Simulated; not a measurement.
**NdN: density, localisation and related maps**

```cif
data_structure
_symmetry_space_group_name_H-M 'P 1'
_symmetry_Int_Tables_number 1
_cell_length_a 5.2327
_cell_length_b 5.2327
_cell_length_c 5.2327
_cell_angle_alpha 90.000
_cell_angle_beta 90.000
_cell_angle_gamma 90.000
_cell_volume 143.27
loop_
_atom_site_label
_atom_site_type_symbol
_atom_site_fract_x
_atom_site_fract_y
_atom_site_fract_z
_atom_site_occupancy
Nd1 Nd 0.50000 0.00000 0.00000 1
Nd2 Nd 0.00000 0.50000 0.00000 1
Nd3 Nd 0.00000 0.00000 0.50000 1
Nd4 Nd 0.50000 0.50000 0.50000 1
N1 N 0.00000 0.00000 0.00000 1
N2 N 0.50000 0.50000 0.00000 1
N3 N 0.50000 0.00000 0.50000 1
N4 N 0.00000 0.50000 0.50000 1
```

Space group Fm-3m; computed pressure about −19 GPa in this cell; the SCF solution may not be the lowest one; no Hubbard U on the f states and no spin–orbit coupling; the program warned that an open shell was started evenly filled; spin-polarised.

Theory: Kohn-Sham DFT of a periodic cell, SVWN5, built-in PAW.

Core electrons are frozen (PAW), and the valence fields are smoothed inside the atomic spheres.

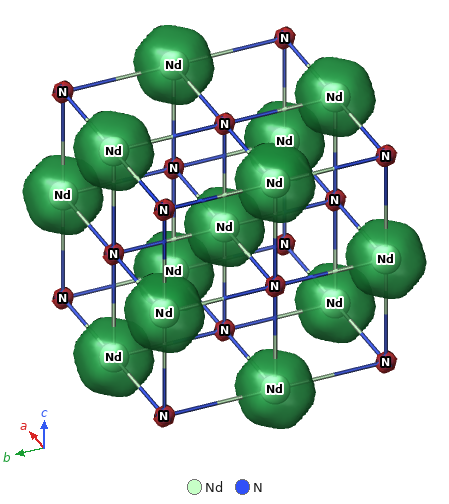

Figure 1. Isosurfaces of the magnetisation density (up minus down) at +0.2 (green) and −0.2 e/Å³ (red), seen at an oblique angle. Sticks mark near contacts.

> Describe the spin distribution.

The spin density sits on Nd: +3.0 μB (×4) in one cell of 8 atoms, with smaller moments on N (up to −0.23 μB): parallel moments, as they must be, since the calculation's own cell holds one magnetic site. The cell of the calculation (2 atoms) carries 3.0 μB of net spin moment.

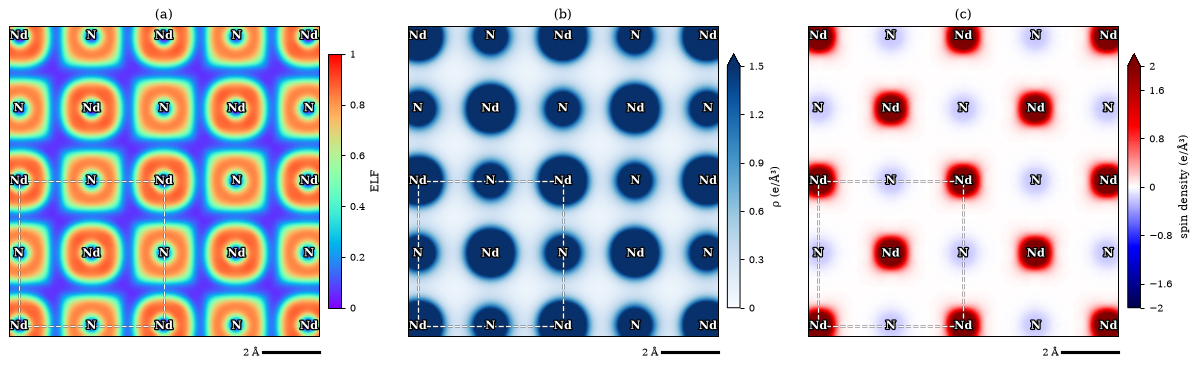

Figure 2. (a) electron localisation function; (b) valence pseudo-density; (c) spin density (up minus down) on the (100) plane of the conventional cell.

> Read the bonding off the picture.

- The plane passes through Nd and N nuclei.
- Nd–N (2.62 Å): ρ at the midpoint is about 0.31 e/Å³; the ELF is about 0.15 at the midpoint (no shared electron pair shows on this line).
- Between the atoms the lowest density in this plane is 0.08 e/Å³.
- The features right at Nd lie inside the PAW spheres, where the map follows smoothed inner orbitals and isn't to be read closely.

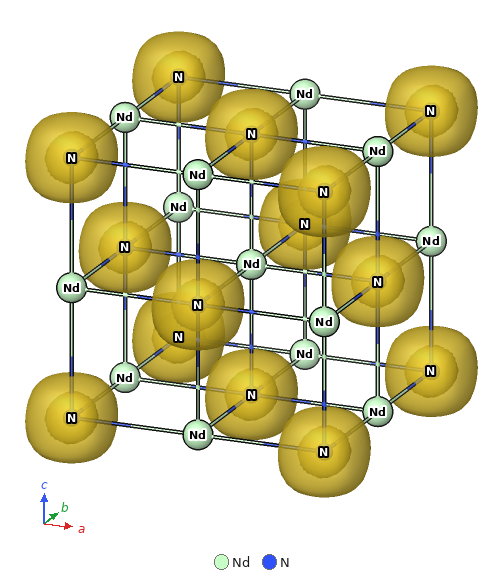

Figure 3. Isosurface of the electron localisation function at 0.75 (yellow), seen at an oblique angle. Only the valence region is drawn (cores and ρ < 0.01 e/Å³ removed). Sticks mark near contacts.

> Where are the electrons localised?

The ELF exceeds this value in four regions wrapped around N (the valence shell of each), counted in one cell of 8 atoms. Regions shared between cells count once.

Run time: the SVWN5 single point behind this (2 atoms in its input) took 3.5 s on 2 threads of Intel Xeon Platinum 8581C (Emerald Rapids), with a peak memory of 0.39 GiB. The command was `dft run input.yaml --threads 2 --pin off --max-ram 5120MiB --backend cpu --events-out ev --progress --plain --runs-dir out`. The host was shared, and the program was a development build.
